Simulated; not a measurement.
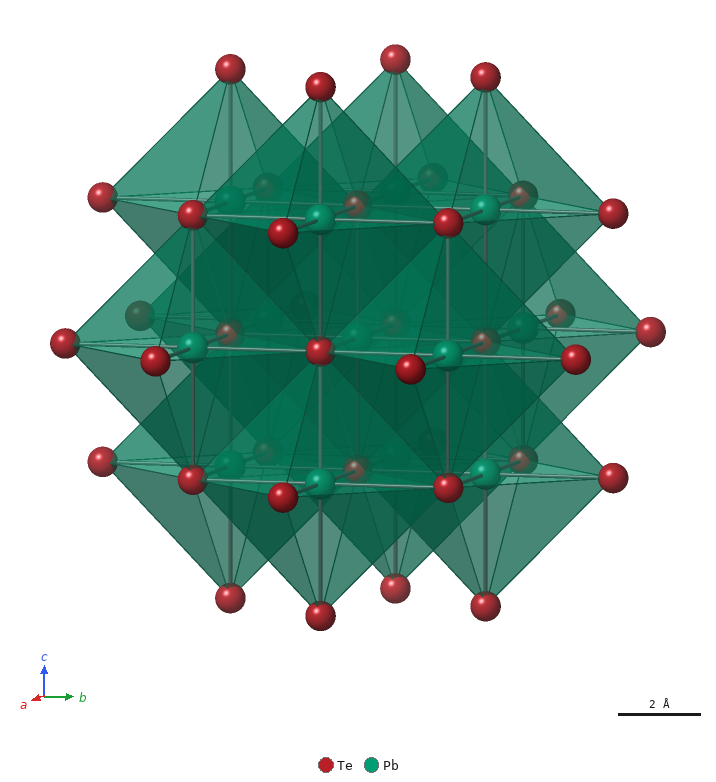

**Figure 1.** The structure (polyhedral view of the cell 4 times as large as that of the calculation, set on its symmetry axes, seen slightly off an axis; polyhedra are completed across the faces of the cell). An atom can appear more than once, as a periodic image.

Single-point calculation of PbTe

PbTe (Fm-3m, 2 atoms in the cell), computed with DFT PBEsol, scalar-relativistic, plane waves, PAW, no spin polarisation.

The structure derives from a Materials Project entry.

**The input**
```yaml
crystal:
  lattice:
    - [0.0, 3.2708968051, 3.2708968051]
    - [3.2708968051, 0.0, 3.2708968051]
    - [3.2708968051, 3.2708968051, 0.0]
  atoms:
    - { symbol: Te, position: [0.0, 0.0, 0.0] }
    - { symbol: Pb, position: [0.5, 0.5, 0.5] }
basis:
  ecutwfc: 420
kpoints:
  mp_grid: { grid: [6, 6, 6] }
hamiltonian:
  xc: pbesol
scf:
  occupations: { method: gaussian, width: 0.1 }
output:
  forces: true
  stress: true
  eigenvalues: true
```

Launch command:
```bash
dft run input.yaml --threads 8 --pin off --max-ram 16384MiB --backend cpu --events-out ev --progress --plain --runs-dir out
```

**The program's output**
```
Engine: dft, aarch64-unknown-linux-gnu
Pseudopotentials: kind: paw
Pseudopotential: Te, paw, valence charge 16, recommended cutoff 420 eV (normal), Te.paw
Pseudopotential: Pb, paw, valence charge 14, recommended cutoff 420 eV (normal), Pb.paw
Functional definition: PBEsol
  exchange = pbesol_x
  correlation = pbesol_c
Crystal: 2 atoms, lattice volume = 69.989 Å³
Basis set: ecut = 420 eV, 1363 PW (Γ), exchange–correlation on 64×64×64 points (8 copies of the dense FFT grid, shifted against one another)
Bands: 19, of which v1, the nominal top of the filled ones, is band 15 counted from 1 (14 counted from 0)
Symmetry: 48 space group operations
Space group: Fm-3m (ITA 225), of the structure as read, at distance tolerance 4.1e-5 Å
k-points: 16 of 216
Non-local potential: Te, projectors of the file, l = 0: 2, l = 1: 2, l = 2: 2, l = 3: 2
Non-local potential: Pb, projectors of the file, l = 0: 2, l = 1: 2, l = 2: 2, l = 3: 2
PAW form: soft (Blöchl's): semilocal exchange-correlation on the pseudo side does not see the compensation charge
PAW frozen core: Te, regenerated for the run's functional, and the local potential with it (the file was generated under x = pbe(κ = 0.804, μ = 0.2195149727645171), c = pbe(β = 0.06672455060314922))
PAW frozen core: Pb, regenerated for the run's functional, and the local potential with it (the file was generated under x = pbe(κ = 0.804, μ = 0.2195149727645171), c = pbe(β = 0.06672455060314922))
PAW one-centre angular grid: Te, 590 points (default); XC on 64 Gauss nodes
PAW one-centre angular grid: Pb, 590 points (default); XC on 64 Gauss nodes
Initial density: superposition of atomic densities (neutral atoms: chi_scale 0, normalization atom), corrected by the library's trained network
Initial wavefunctions: pseudopotential atomic-orbital guess
Functional: x = pbesol(κ = 0.804, μ = 0.12345679012345678), c = pbesol(β = 0.046)
SCF iter   1: F=—  HF=-18657.175810 eV  |F-HF|=—  |Δ(HF+E_count)|=         —  Δρ=2.13e-3  dr2=5.59e-3  ethr=1.77e-3  ⟨swp⟩=6.2  Hψ=1512  notcnv=0
preconditioner: auto → none  [insulator: Δε(μ)=0.720 eV  Ē_g=14.537 eV  σ=0.100 eV  W_gap=1.00  n_scr=14 (ndim 8)  ℏωp=19.8 eV  f_vac=0.017  D(μ)=0.00/eV (n_scr^D=0)  ε∞_Penn≈2.9]
SCF iter   2: F=—  HF=-18657.172169 eV  |F-HF|=—  |Δ(HF+E_count)|=   3.64e-3  Δρ=8.61e-4  dr2=6.14e-4  ethr=1.86e-5  ⟨swp⟩=2.5  Hψ=634  notcnv=0
SCF iter   3: F=—  HF=-18657.172043 eV  |F-HF|=—  |Δ(HF+E_count)|=   1.26e-4  Δρ=3.25e-4  dr2=6.36e-5  ethr=2.05e-6  ⟨swp⟩=2.0  Hψ=459  notcnv=0
SCF iter   4: F=—  HF=-18657.172061 eV  |F-HF|=—  |Δ(HF+E_count)|=   1.79e-5  Δρ=1.55e-4  dr2=1.47e-5  ethr=2.12e-7  ⟨swp⟩=1.0  Hψ=304  notcnv=0
SCF iter   5: F=—  HF=-18657.172065 eV  |F-HF|=—  |Δ(HF+E_count)|=   4.56e-6  Δρ=3.20e-5  dr2=6.01e-7  ethr=4.89e-8  ⟨swp⟩=2.1  Hψ=364  notcnv=0
SCF iter   6: F=-18657.172065 eV  HF=-18657.172065 eV  |F-HF|=1.93e-9  |Δ(HF+E_count)|=   1.92e-7  Δρ=3.26e-6  dr2=5.43e-9  ethr=3.33e-10  ⟨swp⟩=6.6  Hψ=1494  notcnv=0
SCF 1 converged in 6 iterations: F = -18657.172065 eV  dr2 = 5.43e-9
  greatest PAW one-centre occupation: 0.998 electrons in one spin orbital (limit 2), on the Te atom at site 0 (counted from 0), in its partial waves of l = 2
SCF converged after 6 iterations
Free energy (F): -18657.172065 eV
Harris-Foulkes:  -18657.172065 eV  (|F-HF|=1.93e-9)
Internal energy: -18657.172065 eV  (E = F + TS)
E sigma→0 (E₀):  -18657.172065 eV
Fermi energy:    8.321447 eV
--- Per-component energies (eV) ---
  E_band       = -334.015858
  E_kinetic    = 467.577500
  E_local      = -2444.165451  (includes V_loc(G=0)·N_el)
  E_nonlocal   = 44.226212
  E_hartree    = 1274.064908
  E_xc         = -342.240833
  E_vxc        = -236.585961  (∫ρ·V_xc dr)
  E_paw        = -14838.950533  (= ΣΔE_a)
  E_vpaw       = -713.199269  (= ΣTr[D̂ρ^β])
  E_aug_tail   = -0.000153  (compensation charges beyond the density's cutoff)
  E_ewald      = -2818.120647
  E_core_change = 0.436932  (= ΣΔE_core)
  E_smearing   = -0.000000  (= −TS)
  E_closure    = -0.000000  (closes the sum)
  Σ components = -18657.172065   (vs F -18657.172065, Δ=0.00e0)
--- Forces (eV/Å), atoms counted from 1 ---
  atom   1  Te    -0.00000000     0.00000000    -0.00000000
  atom   2  Pb     0.00000000    -0.00000000    -0.00000000
  max |Σ_I F_I| component: 6.78e-29 eV/Å
--- Stress (GPa, compression-positive) ---
       -1.848819      -0.000000      -0.000000
       -0.000000      -1.848819      -0.000000
        0.000000       0.000000      -1.848819
  P = ⅓ Tr σ = -1.8488 GPa (-18.488 kbar)
--- Band table (eV; the first three rows and the last of 16) ---
  k-point 0: bands = ["-28.0141", "-28.0141", "-28.0091", "-28.0091", "-28.0091", "-8.6308", "-8.6308", "-8.6229", "-8.6229", "-8.6229", "-3.7808", "2.2545", "6.7598", "6.7598", "6.7598", "11.9724", "11.9724", "11.9724", "13.8181"]
  k-point 1: bands = ["-28.0141", "-28.0141", "-28.0090", "-28.0090", "-28.0090", "-8.6338", "-8.6338", "-8.6222", "-8.6195", "-8.6195", "-3.5569", "1.6116", "6.8278", "6.8278", "7.0846", "10.8126", "11.0887", "11.0887", "13.6376"]
  k-point 2: bands = ["-28.0140", "-28.0140", "-28.0089", "-28.0088", "-28.0088", "-8.6406", "-8.6406", "-8.6212", "-8.6118", "-8.6118", "-2.9506", "0.3405", "7.0312", "7.0312", "7.5967", "9.4000", "9.8520", "9.8520", "14.5210"]
  k-point 15: bands = ["-28.0143", "-28.0138", "-28.0091", "-28.0086", "-28.0084", "-8.6727", "-8.6288", "-8.6240", "-8.6085", "-8.6003", "-2.1235", "0.2452", "4.0458", "4.8383", "6.8160", "10.7166", "12.3137", "13.7943", "13.8510"]
```

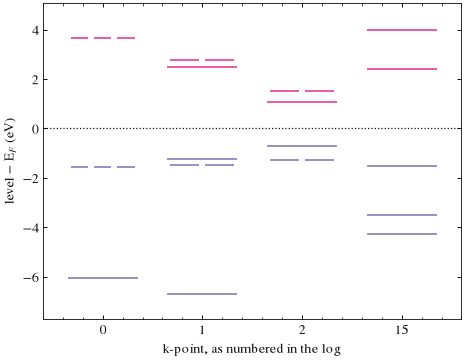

**Figure 2.** Kohn–Sham levels near the Fermi level (dotted) at the few k-points that the log prints; levels within 0.02 eV of each other stand side by side. Among these points the highest filled and lowest empty levels are 1.80 eV apart; the gap on the full mesh, 0.74 eV, has an edge at a point that isn't printed.

**Key numbers**

| quantity | value |
| --- | --- |
| outcome | converged |
| space group (tolerance 0.01 Å) | Fm-3m (225) |
| electrons treated | 30 |
| free energy | −18657.1721 eV |
| Fermi energy | 8.321 eV |
| gap on the k-point mesh | 0.74 eV |
| pressure | −1.85 GPa |
| largest force (length of the vector) | under 0.001 eV/Å |
| hardware | 8 threads of Arm Neoverse V1, 24 GiB of memory available, shared host |
| peak memory | 0.39 GiB |

**Notes**

Spin–orbit coupling is left out, which matters for Pb.
